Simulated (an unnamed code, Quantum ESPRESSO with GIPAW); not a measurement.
## Shieldings and field gradients in Na3ScF6

Aim: the magnetic shielding tensor of every site in Na3ScF6 and the field gradients at its nuclei.

Program: Quantum ESPRESSO with GIPAW 8.0dev (patched build). Level of theory: DFT, PBEsol, plane-wave PAW (pslibrary 1.0.0 recipes), scalar-relativistic, GIPAW; a patched development version of the program. Results are calculated unless marked as measured.

### Step 1. The structure

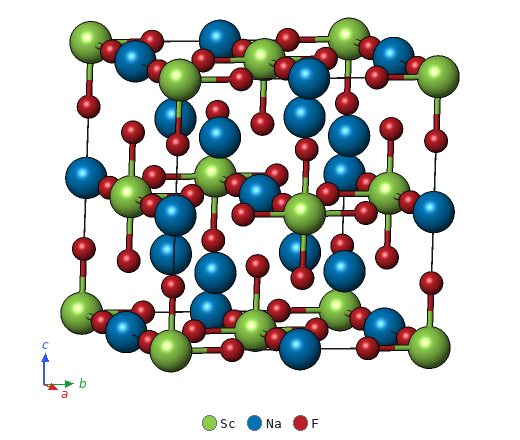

Start, viewed slightly off an axis; scandium green, sodium blue, fluorine red. This picture shows the conventional cell, with its axes. Some periodic images of atoms are drawn too.

The cell is a computed entry of the Materials Project; it need not be the form that is stable at ambient conditions.

This structure had its atoms relaxed beforehand (DFT, PBEsol, plane-wave PAW, default files (PAW set soft_2), scalar-relativistic, the unnamed code), starting from the database entry, since shieldings follow bond lengths closely.

### Step 2. Self-consistent run

First the ground state. The response equations take the occupied wavefunctions as exact, so conv_thr is set much tighter than for an energy. No empty states are asked for: the response is solved without them. The mesh has a spacing of 0.44 Å⁻¹ at most. The PAW files were made with ld1.x from the pslibrary 1.0.0 recipes, with GIPAW reconstruction switched on (the recipe of F slightly mended, as the packaged one fails to give a sound file).

Input file scf.in:

```
&control
  calculation = 'scf'
  prefix = 'x'
  outdir = './tmp/'
  pseudo_dir = './'
/
&system
  ibrav = 0
  nat = 10
  ntyp = 3
  ecutwfc = 75
  ecutrho = 450
  nbnd = 40
/
&electrons
  conv_thr = 1.0d-10
  mixing_beta = 0.7
  electron_maxstep = 100
/
ATOMIC_SPECIES
  Sc 44.956 Sc.pbesol-spn-kjpaw_psl.1.0.0-gipaw.UPF
  Na 22.990 Na.pbesol-spn-kjpaw_psl.1.0.0-gipaw.UPF
  F 18.998 F.pbesol-n-kjpaw_psl.1.0.0-gipaw.UPF
CELL_PARAMETERS angstrom
  0.00000000 4.21531500 4.21531500
  4.21531500 0.00000000 4.21531500
  4.21531500 4.21531500 0.00000000
ATOMIC_POSITIONS crystal
  Sc -0.00000000 0.00000000 -0.00000000
  Na 0.50000000 0.50000000 0.50000000
  Na 0.25000000 0.25000000 0.25000000
  Na 0.75000000 0.75000000 0.75000000
  F 0.76263335 0.76263335 0.23736665
  F 0.76263335 0.23736665 0.76263335
  F 0.23736665 0.76263335 0.23736665
  F 0.23736665 0.76263335 0.76263335
  F 0.23736665 0.23736665 0.76263335
  F 0.76263335 0.23736665 0.23736665
K_POINTS automatic
  3 3 3 0 0 0
```

The run is started by

```sh
mpirun -np 4 pw.x -nk 4 -in scf.in > scf.out
```

Output:

```text
using ibrav=0 with symmetry is DISCOURAGED, use correct ibrav instead

     bravais-lattice index     =            0
     lattice parameter (alat)  =      11.2653  a.u.
     unit-cell volume          =    1010.9198 (a.u.)^3
     number of atoms/cell      =           10
     number of atomic types    =            3
     number of electrons       =        80.00
     number of Kohn-Sham states=           40
     kinetic-energy cutoff     =      75.0000  Ry
     charge density cutoff     =     450.0000  Ry
     scf convergence threshold =      1.0E-10
     mixing beta               =       0.7000
     number of iterations used =            8  plain     mixing
     Exchange-correlation= SLA-PW-PSX-PSC
                           (   1   4  10   8   0   0   0)
[...]
Sc               11.00    44.95600     Sc( 1.00)
     Na                9.00    22.99000     Na( 1.00)
     F                 7.00    18.99800     F ( 1.00)

     48 Sym. Ops., with inversion, found
[...]
number of k points=     4
[...]
Dense  grid:   162921 G-vectors     FFT dimensions: (  80,  80,  80)

     Smooth grid:    88515 G-vectors     FFT dimensions: (  64,  64,  64)

     Check: negative core charge=   -0.000003

     Initial potential from superposition of free atoms

     starting charge      79.9783, renormalised to      80.0000
     Starting wfcs are   49 randomized atomic wfcs

     Self-consistent Calculation

     iteration #  1     ecut=    75.00 Ry     beta= 0.70
     Davidson diagonalization with overlap
     ethr =  1.00E-02,  avg # of iterations =  1.0

     total energy              =    -833.77480838 Ry
     estimated scf accuracy    <       1.35236501 Ry

     iteration #  2     ecut=    75.00 Ry     beta= 0.70
     Davidson diagonalization with overlap
     ethr =  1.69E-03,  avg # of iterations =  6.0

     total energy              =    -834.14805902 Ry
     estimated scf accuracy    <       1.80403820 Ry

     iteration #  3     ecut=    75.00 Ry     beta= 0.70
     Davidson diagonalization with overlap
     ethr =  1.69E-03,  avg # of iterations =  5.2

     total energy              =    -834.45448197 Ry
     estimated scf accuracy    <       0.01887227 Ry

[...]
total energy              =    -834.49033782 Ry
[...]
iteration # 17     ecut=    75.00 Ry     beta= 0.70
     Davidson diagonalization with overlap
     ethr =  1.12E-11,  avg # of iterations =  6.8

     total energy              =    -834.49033782 Ry
     estimated scf accuracy    <          1.0E-09 Ry

     iteration # 18     ecut=    75.00 Ry     beta= 0.70
     Davidson diagonalization with overlap
     ethr =  1.29E-12,  avg # of iterations =  5.0

     End of self-consistent calculation
     [one-electron energies left out]

!    total energy              =    -834.49033782 Ry
     total all-electron energy =     -3695.481065 Ry
     estimated scf accuracy    <          3.0E-11 Ry

     The total energy is the sum of the following terms:
     one-electron contribution =    -426.80366431 Ry
     hartree contribution      =     250.36846966 Ry
     xc contribution           =    -117.53792317 Ry
     ewald contribution        =    -374.87472128 Ry
     one-center paw contrib.   =    -165.64249873 Ry

     convergence has been achieved in  18 iterations
[...]
JOB DONE.
```

Run time: 44 s. Hardware: 4 MPI ranks of Intel Xeon Platinum 8488C (Sapphire Rapids), shared host; peak memory 1.2 GiB.

It converged in 18 cycles to an estimated accuracy of 3e-11 Ry, on 4 irreducible k-points.

### Step 3. Shieldings

A uniform field breaks periodicity, so gipaw.x applies it as a wave of small q and takes the limit. It solves for the first-order states, builds the induced current and gets the field at each nucleus by Biot–Savart; the PAW spheres add what the smooth waves miss near the nuclei. pawproj makes the reconstruction use the PAW data sets' own projectors.

Input file nmr.in:

```
&inputgipaw
  job = 'nmr'
  prefix = 'x'
  tmp_dir = './tmp/'
  restart_mode = 'from_scratch'
  verbosity = 'low'
  q_gipaw = 0.01
  spline_ps = .true.
  conv_threshold = 1.0d-14
  use_nmr_macroscopic_shape = .false.
  pawproj(1) = .true.
  pawproj(2) = .true.
  pawproj(3) = .true.
/
```

The run is started by

```sh
mpirun -np 4 gipaw.x -in nmr.in > nmr.out
```

Output:

```text
[banner, memory and clock lines left out]
[a note of our patched build left out]

     Parallelizing q-star over 1 images

     IMPORTANT: XC functional enforced from input :
     Exchange-correlation= PBESOL
                           (   1   4  10   8   0   0   0)
     Any further DFT definition will be discarded
     Please, verify this is what you really want

     Check: negative core charge=   -0.000003
[...]
alpha_pv=     97.0802 eV

     spline_ps is .false., expect some extrapolation errors

     q-space interpolation up to    90.00 Rydberg

     GIPAW job: nmr
     NMR macroscopic correction: no
[...]
Computing the magnetic susceptibility     isolve=0    ethr=  0.1000E-13
     Starting from scratch
     k-point #    1 of     4      pool #  1    cpu time:       2.6
[...]
End of magnetic susceptibility calculation

     f-sum rule (1st term):
           -64.6033          0.0000          0.0000
             0.0000        -64.6033         -0.0000
             0.0000         -0.0000        -64.6033

     f-sum rule (2nd term):
            -3.6839         -0.0000          0.0000
            -0.0000         -3.6839          0.0000
             0.0000          0.0000         -3.6839

     f-sum rule (should be   -68.2787):
           -68.2872          0.0000          0.0000
             0.0000        -68.2872         -0.0000
             0.0000         -0.0000        -68.2872

[... susceptibilities left out ...]
     Contributions to the NMR chemical shifts: -------------------------------

     Macroscopic shape contribution in ppm:                    0.00
             0.0000          0.0000          0.0000
             0.0000          0.0000          0.0000
             0.0000          0.0000          0.0000

     Core contribution in ppm:

     Atom  1  Sc  pos: (  0.000000  0.000000  0.000000)  core sigma:        1336.06
     Atom  2  Na  pos: (  0.707107  0.707107  0.707107)  core sigma:         376.66
     Atom  3  Na  pos: (  0.353553  0.353553  0.353553)  core sigma:         376.66
     Atom  4  Na  pos: (  1.060660  1.060660  1.060660)  core sigma:         376.66
     Atom  5  F   pos: (  0.707107  0.707107  1.078526)  core sigma:         305.83
     Atom  6  F   pos: (  0.707107  1.078526  0.707107)  core sigma:         305.83
     Atom  7  F   pos: (  0.707107  0.335687  0.707107)  core sigma:         305.83
     Atom  8  F   pos: (  1.078526  0.707107  0.707107)  core sigma:         305.83
     Atom  9  F   pos: (  0.707107  0.707107  0.335687)  core sigma:         305.83
     Atom 10  F   pos: (  0.335687  0.707107  0.707107)  core sigma:         305.83

     Bare contribution in ppm:

     Atom  1  Sc  pos: (  0.000000  0.000000  0.000000)  bare sigma:           8.29
[...]
Atom  2  Na  pos: (  0.707107  0.707107  0.707107)  bare sigma:         126.94
[...]
Atom  3  Na  pos: (  0.353553  0.353553  0.353553)  bare sigma:         130.78
[...]
Atom  4  Na  pos: (  1.060660  1.060660  1.060660)  bare sigma:         130.78
[...]
Atom  5  F   pos: (  0.707107  0.707107  1.078526)  bare sigma:          75.66
[...]
Atom  6  F   pos: (  0.707107  1.078526  0.707107)  bare sigma:          75.66
[...]
Atom  7  F   pos: (  0.707107  0.335687  0.707107)  bare sigma:          75.66
[...]
Atom  8  F   pos: (  1.078526  0.707107  0.707107)  bare sigma:          75.66
[...]
Atom  9  F   pos: (  0.707107  0.707107  0.335687)  bare sigma:          75.66
[...]
Atom 10  F   pos: (  0.335687  0.707107  0.707107)  bare sigma:          75.66
[...]
Diamagnetic contribution in ppm:

     Atom  1  Sc  pos: (  0.000000  0.000000  0.000000)  dia sigma:          -9.51
[...]
Atom  2  Na  pos: (  0.707107  0.707107  0.707107)  dia sigma:         108.22
[...]
Atom  3  Na  pos: (  0.353553  0.353553  0.353553)  dia sigma:         108.28
[...]
Atom  4  Na  pos: (  1.060660  1.060660  1.060660)  dia sigma:         108.28
[...]
Atom  5  F   pos: (  0.707107  0.707107  1.078526)  dia sigma:          43.07
[...]
Atom  6  F   pos: (  0.707107  1.078526  0.707107)  dia sigma:          43.07
[...]
Atom  7  F   pos: (  0.707107  0.335687  0.707107)  dia sigma:          43.07
[...]
Atom  8  F   pos: (  1.078526  0.707107  0.707107)  dia sigma:          43.07
[...]
Atom  9  F   pos: (  0.707107  0.707107  0.335687)  dia sigma:          43.07
[...]
Atom 10  F   pos: (  0.335687  0.707107  0.707107)  dia sigma:          43.07
[...]
Paramagnetic contribution in ppm:

     Atom  1  Sc  pos: (  0.000000  0.000000  0.000000)  para sigma:        -195.80
[...]
Atom  2  Na  pos: (  0.707107  0.707107  0.707107)  para sigma:         589.03
[...]
Atom  3  Na  pos: (  0.353553  0.353553  0.353553)  para sigma:         637.27
[...]
Atom  4  Na  pos: (  1.060660  1.060660  1.060660)  para sigma:         637.27
[...]
Atom  5  F   pos: (  0.707107  0.707107  1.078526)  para sigma:         107.98
[...]
Atom  6  F   pos: (  0.707107  1.078526  0.707107)  para sigma:         107.98
[...]
Atom  7  F   pos: (  0.707107  0.335687  0.707107)  para sigma:         107.98
[...]
Atom  8  F   pos: (  1.078526  0.707107  0.707107)  para sigma:         107.98
[...]
Atom  9  F   pos: (  0.707107  0.707107  0.335687)  para sigma:         107.98
[...]
Atom 10  F   pos: (  0.335687  0.707107  0.707107)  para sigma:         107.98
[...]
Paramagnetic US occ-occ contribution in ppm:

     Atom  1  Sc  pos: (  0.000000  0.000000  0.000000)  para_oo sigma:          -7.59
[...]
Atom  2  Na  pos: (  0.707107  0.707107  0.707107)  para_oo sigma:          -2.96
[...]
Atom  3  Na  pos: (  0.353553  0.353553  0.353553)  para_oo sigma:          -1.86
[...]
Atom  4  Na  pos: (  1.060660  1.060660  1.060660)  para_oo sigma:          -1.86
[...]
Atom  5  F   pos: (  0.707107  0.707107  1.078526)  para_oo sigma:           1.97
[...]
Atom  6  F   pos: (  0.707107  1.078526  0.707107)  para_oo sigma:           1.97
[...]
Atom  7  F   pos: (  0.707107  0.335687  0.707107)  para_oo sigma:           1.97
[...]
Atom  8  F   pos: (  1.078526  0.707107  0.707107)  para_oo sigma:           1.97
[...]
Atom  9  F   pos: (  0.707107  0.707107  0.335687)  para_oo sigma:           1.97
[...]
Atom 10  F   pos: (  0.335687  0.707107  0.707107)  para_oo sigma:           1.97
[...]
Paramagnetic US L_R Q_R contribution in ppm:

     Atom  1  Sc  pos: (  0.000000  0.000000  0.000000)  para_lq sigma:        -391.55
[...]
Atom  2  Na  pos: (  0.707107  0.707107  0.707107)  para_lq sigma:        -661.99
[...]
Atom  3  Na  pos: (  0.353553  0.353553  0.353553)  para_lq sigma:        -659.01
[...]
Atom  4  Na  pos: (  1.060660  1.060660  1.060660)  para_lq sigma:        -659.01
[...]
Atom  5  F   pos: (  0.707107  0.707107  1.078526)  para_lq sigma:        -323.15
[...]
Atom  6  F   pos: (  0.707107  1.078526  0.707107)  para_lq sigma:        -323.15
[...]
Atom  7  F   pos: (  0.707107  0.335687  0.707107)  para_lq sigma:        -323.15
[...]
Atom  8  F   pos: (  1.078526  0.707107  0.707107)  para_lq sigma:        -323.15
[...]
Atom  9  F   pos: (  0.707107  0.707107  0.335687)  para_lq sigma:        -323.15
[...]
Atom 10  F   pos: (  0.335687  0.707107  0.707107)  para_lq sigma:        -323.15
[...]
Total NMR chemical shifts in ppm: ---------------------------------------
     (adopting the Simpson convention for anisotropy and asymmetry)-----------

     Atom  1  Sc  pos: (  0.000000  0.000000  0.000000)  Total sigma:         739.91
           739.9072         -0.0000         -0.0000
            -0.0000        739.9072          0.0000
            -0.0000          0.0000        739.9072

     Sc      1    anisotropy:      0.00    eta:    0.0000
[...]
Atom  2  Na  pos: (  0.707107  0.707107  0.707107)  Total sigma:         535.90
           535.8955          0.0000         -0.0000
             0.0000        535.8955          0.0000
             0.0000          0.0000        535.8955

     Na      2    anisotropy:      0.00    eta:    0.0000
[...]
Atom  3  Na  pos: (  0.353553  0.353553  0.353553)  Total sigma:         592.12
           592.1202         -0.0000         -0.0000
            -0.0000        592.1202         -0.0000
            -0.0000         -0.0000        592.1202

     Na      3    anisotropy:     -0.00    eta:    0.0000
[...]
Atom  4  Na  pos: (  1.060660  1.060660  1.060660)  Total sigma:         592.12
[... its tensor is left out ...]
     Atom  5  F   pos: (  0.707107  0.707107  1.078526)  Total sigma:         211.36
           127.9386          0.0000         -0.0000
            -0.0000        127.9386         -0.0000
            -0.0000         -0.0000        378.1952

     F       5    anisotropy:    250.26    eta:    0.0000
[...]
Atom  6  F   pos: (  0.707107  1.078526  0.707107)  Total sigma:         211.36
[... its tensor is left out ...]
     Atom  7  F   pos: (  0.707107  0.335687  0.707107)  Total sigma:         211.36
[... its tensor is left out ...]
     Atom  8  F   pos: (  1.078526  0.707107  0.707107)  Total sigma:         211.36
[... its tensor is left out ...]
     Atom  9  F   pos: (  0.707107  0.707107  0.335687)  Total sigma:         211.36
[... its tensor is left out ...]
     Atom 10  F   pos: (  0.335687  0.707107  0.707107)  Total sigma:         211.36
[... its tensor is left out ...]
```

Wall time 5.9 min (4 MPI ranks); peak memory 0.76 GiB; 23 min of CPU time.

The f-sum rule is met to 0.0085 of 68.3 (0.01 %). Converged shieldings require that this miss be small, but a small miss does not prove them.

From the symmetric part of each tensor, with principal values σ11 ≤ σ22 ≤ σ33: σ_iso is their mean, the span is σ33 − σ11 and the skew 3(σ_iso − σ22)/span. (gipaw.x prints an anisotropy in another convention.)

| site | atom no. | atoms in cell | σ_iso (ppm) | span (ppm) | skew |
| --- | --- | --- | --- | --- | --- |
| Sc | 1 | 1 | 740 | 0 | - |
| Na(1) | 2 | 1 | 535.9 | 0.0 | - |
| Na(2) | 3 | 2 | 592.1 | 0.0 | - |
| F | 5 | 6 | 211.4 | 250.3 | 1.00 |

The macroscopic shape term is switched off. For a spherical sample the valence susceptibility of this run would add about 5 ppm to every site, a rough estimate, since the susceptibility converges slowly and lacks part of the PAW terms. Differences within the crystal don't depend on it, but shieldings of different compounds can't be compared to better than a few ppm without it.

Sc, Na(1) and Na(2) sit on cubic site symmetry, where the tensor must be isotropic. An axis of order three or more runs through F, so two principal values coincide and the skew is ±1. In this run the largest span is that of F (site symmetry 4mm), with principal values 127.9, 127.9 and 378.2 ppm.

The quadrupolar nuclei (23Na and 45Sc) sit on sites where the field gradient vanishes by symmetry, so they have no quadrupolar coupling.

### Step 4. NMR parameters by site

A shielding is counted from the bare nucleus and a shift from a reference compound, with the opposite sign. A fitted line does better than one reference, as its slope takes up part of the functional's error.

To turn shieldings into shifts, lines fitted to measured solids are used. 19F bound to cations with low empty d or f shells (Ca, Sc, Ti, La and kin; for O also their heavier kin), which semilocal functionals deshield too much: δ = (44.2 − σ) / 1.409, zero at CFCl3, fitted to 5 measured values, from CaF2, LaF3 and ScF3, with a scatter of 5.3 ppm r.m.s., on σ without the shape term; 23Na: δ = (539.3 − σ), zero at aqueous Na+, fitted to 4 measured values, from Na2Si2O5, NaCl, NaF and NaI, with a scatter of 2.1 ppm r.m.s., on σ without the shape term. Kinds of site that fitted badly were split off after the misses were seen, so the scatter is that of the points kept. Sites of another kind, or outside the range of a line, get no shift.

Covalently bonded atoms count as neighbours within 1.18 times the sum of their radii. Otherwise a cation's neighbours lie within 1.2 times its shortest bond (1.3 for large cations, each anion's radius taken off where they differ), and an anion's are the cations that count it.

| site | atom no. | atoms in cell | surroundings | bonds (Å) | δ_iso (ppm) |
| --- | --- | --- | --- | --- | --- |
| Sc | 1 | 1 | ScF6 | 2.001 | - |
| Na(1) | 2 | 1 | NaF6 | 2.214 | 3.4 |
| Na(2) | 3 | 2 | NaF12 | 2.983 | - |
| F | 5 | 6 | bound to ScNa5 | 2.00 to 2.98 | -118.6 |

By surroundings the Na shieldings are 6-coordinate: 535.9; 12-coordinate: 592.1 ppm.

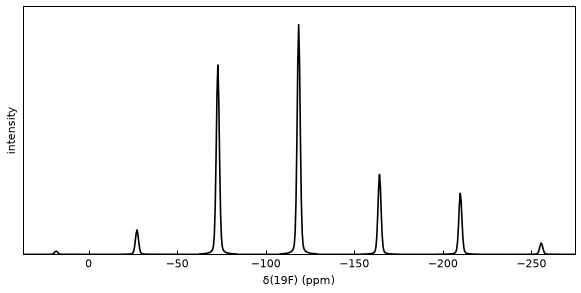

Simulated spectrum: 19F MAS at 30 kHz, 16.4 T (657.3 MHz), lines broadened by 2 ppm; rigid lattice, with dipolar and J couplings left out. Lines over 1.5 % of the strongest (ppm: area): -27.3: 0.11, -72.9: 0.83, -118.6: 1.00, -164.2: 0.35, -209.9: 0.27, -255.5: 0.05. Spinning sidebands lie 45.6 ppm apart.

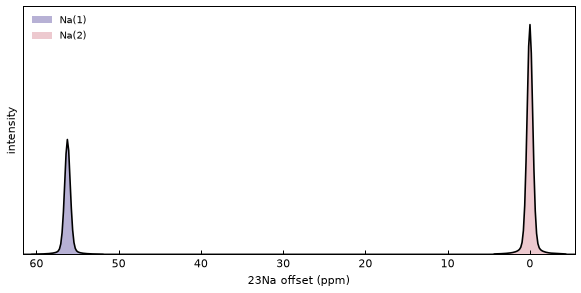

Simulated spectrum: 23Na fast MAS, 9.4 T (105.9 MHz), lines broadened by 0.80 ppm; the axis counts ppm from the isotropic position of Na(2), as −Δσ; rigid lattice, with dipolar and J couplings and satellite transitions left out. Most prominent maxima (ppm: height): 56.2: 0.50, 0.0: 1.00.

### Step 5. Results

| Item | Value |
| --- | --- |
| 19F shift | -118.6 ppm |
| 23Na shielding without shape term | 535.9, 592.1 ppm |
| 45Sc shielding without shape term | 740 ppm |

What this shows: 19F has one site (bound to ScNa5), with isotropic shift -118.6 ppm. 23Na has 2 sites, in the ratio 1:2: Na(1) (NaF6) at a shielding of 535.9 and Na(2) (NaF12) at a shielding of 592.1 ppm, shape term left out. A shift needs a reference, δ = σ_ref − σ, fixed on measured compounds; these shieldings lie outside the range that the measured compounds cover for Na(2), so shieldings are compared here. No sound run at another cutoff or mesh is at hand, so convergence rests on the f-sum rule and on experience with these files. Semilocal functionals place the empty 3d states of Sc too low, which is known to deshield neighbouring F too much. This build of gipaw.x prints that it is not audited and that its numbers are no references by themselves. It also reports spline_ps as false although the input sets it; why was not traced.

[Banner, clock, file and message-heading lines were taken out of the pw.x and gipaw.x logs.]

[Logs are printed without paths, hosts, clocks, repeated set-up lines and the standing remarks that a program may print on its own settings, such as how far it seeks lower states.]

[Hosts, paths, dates, database ids (printed as entryN), source tags and the programs' standing remarks are cut or masked in the printed files.]

[Where no reference line passes its bar on scatter, no shift is given, so a measured shift of this compound may stand uncompared.]
